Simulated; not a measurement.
# Screening in AlBO3 (R-3c)

How strongly does AlBO3 (R-3c) screen? Routes: perturbation theory and the RPA step of G0W0.

Method: linear response on PBE, plane waves, PAW.

## (1) The starting structure

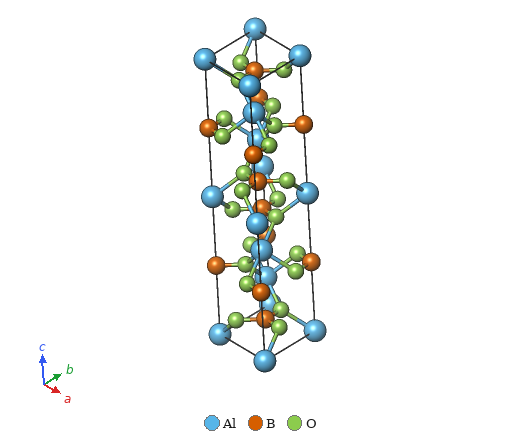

The cell as given, slightly off an axis (aluminium blue, boron orange, oxygen green). This picture shows the conventional cell, with its axes. Bonds to atoms that aren't drawn are left out. Some periodic images of atoms are drawn too.

Structure file:

```cif
data_structure
_symmetry_space_group_name_H-M 'P 1'
_symmetry_Int_Tables_number 1
_cell_length_a 5.2568
_cell_length_b 5.2568
_cell_length_c 5.2568
_cell_angle_alpha 50.248
_cell_angle_beta 50.248
_cell_angle_gamma 50.248
_cell_volume 79.06
loop_
_atom_site_label
_atom_site_type_symbol
_atom_site_fract_x
_atom_site_fract_y
_atom_site_fract_z
_atom_site_occupancy
Al1 Al 0.00000 0.00000 0.00000 1
Al2 Al 0.50000 0.50000 0.50000 1
B3 B 0.25000 0.25000 0.25000 1
B4 B 0.75000 0.75000 0.75000 1
O5 O 0.94098 0.55902 0.25000 1
O6 O 0.25000 0.94098 0.55902 1
O7 O 0.55902 0.25000 0.94098 1
O8 O 0.05902 0.44098 0.75000 1
O9 O 0.75000 0.05902 0.44098 1
O10 O 0.44098 0.75000 0.05902 1
```

The cell and positions come from the Crystallography Open Database and are kept as given unless a step says otherwise. The default PAW set here is soft_2. Its files were made with PBE.

## (2) Response to a homogeneous field

The response to a uniform field gives ε∞, a yardstick for the screening that GW builds on its mesh.

This step: dielectric response by perturbation theory, PBE, plane waves, PAW.

input.yaml reads:

```yaml
crystal:
  lattice:
    - [2.2319, 1.2885880658, 4.5816666667]
    - [-2.2319, 1.2885880658, 4.5816666667]
    - [0.0, -2.5771761316, 4.5816666667]
  atoms:
    - { symbol: Al, position: [0.0, 0.0, 0.0] }
    - { symbol: Al, position: [0.5, 0.5, 0.5] }
    - { symbol: B, position: [0.25, 0.25, 0.25] }
    - { symbol: B, position: [0.75, 0.75, 0.75] }
    - { symbol: O, position: [0.94098, 0.55902, 0.25] }
    - { symbol: O, position: [0.25, 0.94098, 0.55902] }
    - { symbol: O, position: [0.55902, 0.25, 0.94098] }
    - { symbol: O, position: [0.05902, 0.44098, 0.75] }
    - { symbol: O, position: [0.75, 0.05902, 0.44098] }
    - { symbol: O, position: [0.44098, 0.75, 0.05902] }
kpoints:
  mp_grid: { grid: [6, 6, 6] }
hamiltonian:
  xc: pbe
scf:
  occupations: { method: fixed }
dielectric: {}
```

Started as:

```console
dft run input.yaml --threads 3 --pin off --max-ram 64512MiB --backend cuda --events-out ev --progress --plain --runs-dir out --devices 1 --max-vram 24GiB  # rebuilt from the run's record
```

Numbers of over 12 decimals in the logs are rounded to 6 here.

What it wrote:

```text
GPUs: using 1 of 1 available (devices: 1).
Engine: dft, x86_64-unknown-linux-gnu
Pseudopotentials: kind: paw
Pseudopotential: Al, paw, valence charge 3, recommended cutoff 420 eV (normal), Al.paw
Pseudopotential: B, paw, valence charge 3, recommended cutoff 420 eV (normal), B.paw
Pseudopotential: O, paw, valence charge 6, recommended cutoff 420 eV (normal), O.paw
Functional definition: PBE
  parameter kappa = 0.804
  parameter beta = 0.066725
  exchange = pbe_x(kappa = kappa, mu = beta*pi^2/3)
  correlation = pbe_c(beta = beta)
device memory: the entry about to start is reckoned to put 3.2 GiB on a device that reports 69.7 GiB free (of which the cap on the GPU budget leaves the run 24.0 GiB)
GPU FFT provider: cuFFT
GPU libraries: cuBLAS 13.8.1, cuFFT 12.4.0, cuSOLVER 12.3.2
Crystal: 10 atoms, lattice volume = 79.061 Å³
Basis set: ecut = 420 eV, 1539 PW (Γ), exchange–correlation on 72×72×72 points (8 copies of the dense FFT grid, shifted against one another)
Bands: 34, of which v1, the nominal top of the filled ones, is band 24 counted from 1 (23 counted from 0)
Symmetry: 12 space group operations
k-points: 68 of 216 (irreducible under 2 space group operations, time reversal used)
Non-local potential: Al, projectors of the file, l = 0: 2, l = 1: 2, l = 2: 1
Non-local potential: B, projectors of the file, l = 0: 2, l = 1: 2, l = 2: 1
Non-local potential: O, projectors of the file, l = 0: 2, l = 1: 2, l = 2: 1
PAW form: soft (Blöchl's): semilocal exchange-correlation on the pseudo side does not see the compensation charge
PAW one-centre angular grid: Al, 110 points (default); XC on 64 Gauss nodes
PAW one-centre angular grid: B, 110 points (default); XC on 64 Gauss nodes
PAW one-centre angular grid: O, 110 points (default); XC on 64 Gauss nodes
Initial density: superposition of atomic densities (neutral atoms: chi_scale 0, normalization atom), corrected by the library's trained network
Initial wavefunctions: pseudopotential atomic-orbital guess
GPU buffer pool allocated for 46656 grid points (all kernels)
GPU transforms: local potential and band sums: pruned to the plane-wave sphere, on 36×36×36
Functional: x = pbe(κ = 0.804, μ = 0.219515), c = pbe(β = 0.066725)
SCF iter   1: F=—  HF=-4803.394610 eV  |F-HF|=—  |Δ(HF+E_count)|=         —  Δρ=1.57e-3  dr2=7.04e-4  ethr=1.77e-3  ⟨swp⟩=5.0  Hψ=8809  notcnv=0  defer=536
preconditioner: auto → Resta (q_TF=auto, 2.511 Å⁻¹)  ε∞=3.6  [insulator: Δε(μ)=5.973 eV  Ē_g=18.006 eV  n_scr=20 (ndim 8)  ℏωp=28.9 eV  f_vac=0.000  ε∞_Penn≈3.6]
SCF iter   2: F=—  HF=-4803.397375 eV  |F-HF|=—  |Δ(HF+E_count)|=   2.77e-3  Δρ=8.62e-4  dr2=2.18e-4  ethr=1.47e-6  ⟨swp⟩=2.1  Hψ=4628  notcnv=0  defer=544
SCF iter   3: F=—  HF=-4803.398018 eV  |F-HF|=—  |Δ(HF+E_count)|=   6.43e-4  Δρ=2.87e-4  dr2=4.29e-5  ethr=4.54e-7  ⟨swp⟩=2.0  Hψ=3356  notcnv=0  defer=544
SCF iter   4: F=—  HF=-4803.397976 eV  |F-HF|=—  |Δ(HF+E_count)|=   4.19e-5  Δρ=7.42e-5  dr2=2.11e-6  ethr=8.94e-8  ⟨swp⟩=2.0  Hψ=3279  notcnv=0  defer=493
SCF iter   5: F=—  HF=-4803.398149 eV  |F-HF|=—  |Δ(HF+E_count)|=   1.73e-4  Δρ=2.01e-5  dr2=1.94e-7  ethr=4.39e-9  ⟨swp⟩=2.1  Hψ=3663  notcnv=0  defer=391
SCF iter   6: F=—  HF=-4803.398149 eV  |F-HF|=—  |Δ(HF+E_count)|=   2.03e-7  Δρ=3.44e-6  dr2=4.14e-9  ethr=4.05e-10  ⟨swp⟩=2.1  Hψ=3136  notcnv=0  defer=390
SCF iter   7: F=—  HF=-4803.398149 eV  |F-HF|=—  |Δ(HF+E_count)|=   3.93e-9  Δρ=7.29e-7  dr2=1.82e-10  ethr=8.62e-12  ⟨swp⟩=2.0  Hψ=3625  notcnv=0  defer=390
SCF iter   8: F=-4803.398149 eV  HF=-4803.398149 eV  |F-HF|=9.09e-13  |Δ(HF+E_count)|=  3.09e-11  Δρ=1.11e-7  dr2=4.47e-12  ethr=1.00e-12  ⟨swp⟩=11.5  Hψ=11151  notcnv=0
SCF 1 converged in 8 iterations: F = -4803.398149 eV  dr2 = 4.47e-12
  greatest PAW one-centre occupation: 0.862 electrons in one spin orbital (limit 2), on the O atom at site 9 (counted from 0), in its partial waves of l = 0
the response reads at least the filled bands of the reference SCF and the lowest empty band at each k-point, and that SCF's band table does not vouch for those bands. The notice of the band table in this run's record says why
device memory: the entry about to start is reckoned to put 0.5 GiB on a device that reports 65.8 GiB free (of which the cap on the GPU budget leaves the run 23.9 GiB)
NSCF: frozen V_eff on 1 k-points
device memory: the entry about to start is reckoned to put 0.5 GiB on a device that reports 65.7 GiB free (of which the cap on the GPU budget leaves the run 23.9 GiB)
NSCF: frozen V_eff on 1 k-points
device memory: the entry about to start is reckoned to put 0.5 GiB on a device that reports 65.7 GiB free (of which the cap on the GPU budget leaves the run 23.9 GiB)
NSCF: frozen V_eff on 1 k-points
device memory: the entry about to start is reckoned to put 0.5 GiB on a device that reports 65.7 GiB free (of which the cap on the GPU budget leaves the run 23.9 GiB)
NSCF: frozen V_eff on 1 k-points
device memory: the entry about to start is reckoned to put 0.5 GiB on a device that reports 65.4 GiB free (of which the cap on the GPU budget leaves the run 23.9 GiB)
NSCF: frozen V_eff on 1 k-points
device memory: the entry about to start is reckoned to put 0.1 GiB (of the 0.1 GiB reckoned in all, the device holds 0.1 GiB already) on a device that reports 65.4 GiB free (of which the cap on the GPU budget leaves the run 23.9 GiB)
device memory: the entry about to start is reckoned to put 1.6 GiB (of the 1.7 GiB reckoned in all, the device holds 0.1 GiB already) on a device that reports 65.4 GiB free (of which the cap on the GPU budget leaves the run 23.9 GiB)
DFPT response loops at Γ: preconditioner auto → none (the input reference at scf.mixing.eps_inf says where Resta's filter doesn't serve); β = 0.50; Broyden in place of MSR1
SCF converged after 8 iterations
Free energy (F): -4803.398149 eV
Harris-Foulkes:  -4803.398149 eV  (|F-HF|=9.09e-13)
Internal energy: -4803.398149 eV  (E = F + TS)
E sigma→0 (E₀):  -4803.398149 eV
Fermi energy:    7.348382 eV
--- Per-component energies (eV) ---
  E_band       = 2.702658
  E_kinetic    = 1223.777839
  E_local      = -2072.884503  (includes V_loc(G=0)·N_el)
  E_nonlocal   = 330.732600
  E_hartree    = 730.256212
  E_xc         = -591.565745
  E_vxc        = -706.280468  (∫ρ·V_xc dr)
  E_paw        = -2045.613119  (= ΣΔE_a)
  E_vpaw       = -233.170637  (= ΣTr[D̂ρ^β])
  E_aug_tail   = 0.015370  (compensation charges beyond the density's cutoff)
  E_ewald      = -2378.116803
  E_smearing   = -0.000000  (= −TS)
  E_closure    = 0.000000  (closes the sum)
  Σ components = -4803.398149   (vs F -4803.398149, Δ=0.00e0)
--- Band table (eV; the first three rows and the last of 68) ---
  k-point 0: bands = [... 20 lower, 6.2581, 6.4878, 7.3484, 7.3484, 13.5255, 13.8639, 15.9306, 18.4098, ... 6 higher]
  k-point 1: bands = [... 20 lower, 6.1649, 6.5966, 6.9636, 7.2833, 13.6212, 14.4362, 15.5387, 18.2199, ... 6 higher]
  k-point 2: bands = [... 20 lower, 5.9417, 6.3544, 6.8733, 7.1573, 13.9209, 14.8285, 15.6133, 17.7322, ... 6 higher]
  k-point 67: bands = [... 20 lower, 6.7007, 6.7007, 6.7007, 6.7007, 13.8603, 13.8603, 16.5906, 16.5906, ... 6 higher]
--- Dielectric response (ions clamped): 2 representative field directions + reference, on 68 of 216 k-points (Σ response iterations 15) ---
  k mesh reduced under 2 symmetry operations, with k and −k counted as one. Each operation leaves every solved perturbation unchanged. A smaller set is not considered because the run solves the response to a homogeneous field
  ε∞ (high-frequency dielectric tensor):
        3.308072     0.000000     0.000000
        0.000000     3.308072     0.000000
        0.000000     0.000000     3.019331
  Born effective charges Z* (e; rows j = field, columns β = displacement):
    site 0:
         3.21987   -0.23828    0.00000
         0.23828    3.21987    0.00000
         0.00000    0.00000    3.10346
    site 1:
         3.21987    0.23828    0.00000
        -0.23828    3.21987   -0.00000
         0.00000    0.00000    3.10346
    site 2:
         2.74036   -0.00000    0.00000
        -0.00000    2.74036    0.00000
         0.00000    0.00000    1.29311
    site 3:
         2.74036   -0.00000    0.00000
        -0.00000    2.74036    0.00000
         0.00000    0.00000    1.29311
    site 4:
        -2.36344   -0.00000   -0.00000
        -0.00000   -1.61005   -0.29434
        -0.00000   -0.23347   -1.46552
    site 5:
        -1.79839    0.32623    0.25490
         0.32623   -2.17509    0.14717
         0.20219    0.11673   -1.46552
    site 6:
        -1.79839   -0.32623   -0.25490
        -0.32623   -2.17509    0.14717
        -0.20219    0.11673   -1.46552
    site 7:
        -2.36344   -0.00000   -0.00000
        -0.00000   -1.61005   -0.29434
        -0.00000   -0.23347   -1.46552
    site 8:
        -1.79839    0.32623    0.25490
         0.32623   -2.17509    0.14717
         0.20219    0.11673   -1.46552
    site 9:
        -1.79839   -0.32623   -0.25490
        -0.32623   -2.17509    0.14717
        -0.20219    0.11673   -1.46552
  Z* charge neutrality: 1.223e-4 e pre-enforcement
  k-mesh period / interband length: 26.8 Å / 1.09 Å = 24.51 at k = (0.0000, 0.0000, 0.0000), direct gap 6.177 eV — 14 or more, which is no proof of convergence
```

Elapsed: 25 s, on 1 × NVIDIA H100 80GB HBM3 (shared by 3 runs) with 3 threads of AMD EPYC 7R13 (Zen 3), shared host; peak memory 1.5 GiB; 50 s of CPU time.

Reading the cycles: dr2 is the Hartree energy of the density residual (eV), the measure of convergence; HF is the Harris–Foulkes estimate of the energy, which meets the free energy F at convergence.

One over ε∞ averages 0.31, somewhat over the quarter of exact exchange in PBE0.

High-frequency dielectric tensor:

```
3.31 0.00 0.00
0.00 3.31 0.00
0.00 0.00 3.02
```

Born effective charge (e), principal values of the symmetric part by kind of site:

```csv
atom,atoms with these values,low,middle,high,mean
Al1,2,3.10,3.22,3.22,3.18
B3,2,1.29,2.74,2.74,2.26
O5,6,-2.36,-1.81,-1.26,-1.81
```

In full for O5:

```
-2.36  0.00  0.00
 0.00 -1.61 -0.29
 0.00 -0.23 -1.47
```

## (3) RPA screening from the G0W0 run

Now the one-shot GW correction: screening in the RPA, then the self-energy of the levels asked for.

This step: G0W0 on PBE, plane waves, PAW.

input.yaml, as its differences from that of step 2:

```diff
@@ -17,3 +17,3 @@
 kpoints:
-  mp_grid: { grid: [6, 6, 6] }
+  mp_grid: { grid: [4, 4, 4] }
 hamiltonian:
@@ -22,2 +22,7 @@
   occupations: { method: fixed }
-dielectric: {}
+gw:
+  n_empty_bands: 329
+  ecut_chi: 150.0
+  qp_bands: [v3, c3]
+  qp_kpoints: band_edges
+  screening: { model: contour_deformation }
```

What it wrote:

```text
GPUs: using 1 of 1 available (devices: 1).
[...]
GPU FFT provider: cuFFT
GPU libraries: cuBLAS 13.8.1, cuFFT 12.4.0, cuSOLVER 12.3.2
Crystal: 10 atoms, lattice volume = 79.061 Å³
Basis set: ecut = 420 eV, 1539 PW (Γ)
Bands: 34, of which v1, the nominal top of the filled ones, is band 24 counted from 1 (23 counted from 0)
Symmetry: 12 space group operations
[...]
k-points: 13 of 64
[...]
1    23      6.7964   -26.6758     4.4723   -20.7439  0.7996     5.3193     5.3368  root
[...]
12    24      6.7007   -27.0697     4.4641   -21.1324  0.8032     5.2102     5.2274  root
    12    25     13.8603    -6.8965    -4.7071   -12.8896  0.8434    15.1563    15.1464  root
    12    26     13.8603    -6.8965    -4.7071   -12.8896  0.8434    15.1563    15.1464  root
    12    27     16.5906   -11.5085    -4.6105   -17.7297  0.8310    18.2186    18.2013  root
[key lines of the parts left out:]
SCF converged after 6 iterations
Free energy (F): -4803.397511 eV
Fermi energy:    7.348381 eV
```

Elapsed: 15 s, on 1 × NVIDIA H100 80GB HBM3 (shared by 3 runs) with 3 threads; peak memory 1.5 GiB; 20 s of CPU time.

This step gave:

```
bands summed                                 : 353
RPA ε∞ on this mesh (eigenvalues)            : 2.871, 3.155, 3.155
plane waves in the screening matrix          : 333
G0W0 gap on the mesh                         : 8.560 eV
k of the valence top                         : 0, 0, 0
k of the conduction bottom                   : 0.25, 0.25, 0.25
starting gap on the mesh                     : 5.941 eV
least direct G0W0 gap on the computed points : 8.782 eV
```

The gap on the mesh goes from 5.94 eV to 8.56 eV, a correction of +2.62 eV. Between the two edge states, bare exchange in place of the xc potential would open the gap by 11.64 eV, and correlation takes back 9.02 eV.

Mean over the mesh in bins of 0.25 1/Å. The static inverse dielectric function, diagonal by length of q+G:

```csv
length of q+G (Å⁻¹),"static inverse dielectric function, diagonal"
0.34,0.364
0.77,0.390
1.24,0.475
1.78,0.573
2.01,0.615
2.50,0.698
2.99,0.769
3.50,0.826
3.99,0.866
4.51,0.899
4.76,0.913
5.26,0.936
5.75,0.955
6.20,0.968
```

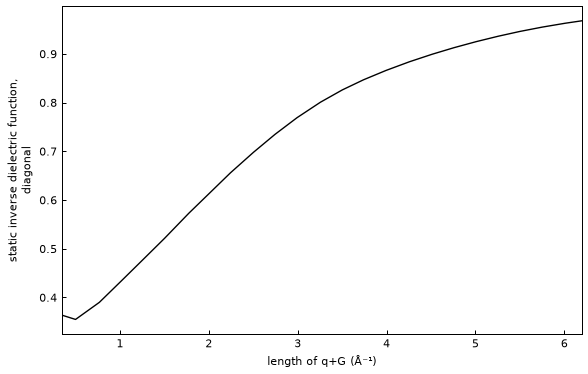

Static inverse dielectric function, diagonal, plotted against length of q+G.

## (4) The values together

Times are wall times on 1 × NVIDIA H100 80GB HBM3 (shared by 3 runs) with 3 threads of AMD EPYC 7R13 (Zen 3), shared host, good to a factor of about two.

```csv
method,mesh,"ε∞, low",middle,high,mean,time
perturbation theory (local fields and xc kernel),6×6×6,3.02,3.31,3.31,3.21,25 s
"RPA with local fields, on the GW mesh",4×4×4,2.87,3.16,3.16,3.06,15 s
```

## (5) Results

```yaml
perturbation_theory_local_fields_and_xc_kernel: 3.02, 3.31, 3.31
rpa_with_local_fields_on_the_gw_mesh: 2.87, 3.16, 3.16
```

Mean Born effective charge: Al1 3.18, B3 2.26, O5 -1.81 e. The RPA values on the 4×4×4 mesh average 0.95 times those of perturbation theory (means 3.06 and 3.21). Without the xc kernel RPA should lie a little lower, as the mean does. PBE usually puts the gap too low, which tends to raise ε∞. Ions are clamped, so the lattice part of the static constant is not in these numbers.

[Paths, hosts, dates, memory and timing lines, banners, echoed tables and standing remarks are left out of the program output.]

[Logs are printed without paths, hosts, clocks, repeated set-up lines and the standing remarks that a program may print on its own settings, such as how far it seeks lower states.]

[Runs of the session that timed out or met a known fault of the program may be left out.]

[Cells called generated may have been cut or substituted from an entry of the Crystallography Open Database or the Materials Project.]

[Hosts, paths, dates, database ids (printed as entryN), source tags and the programs' standing remarks are cut or masked in the printed files.]
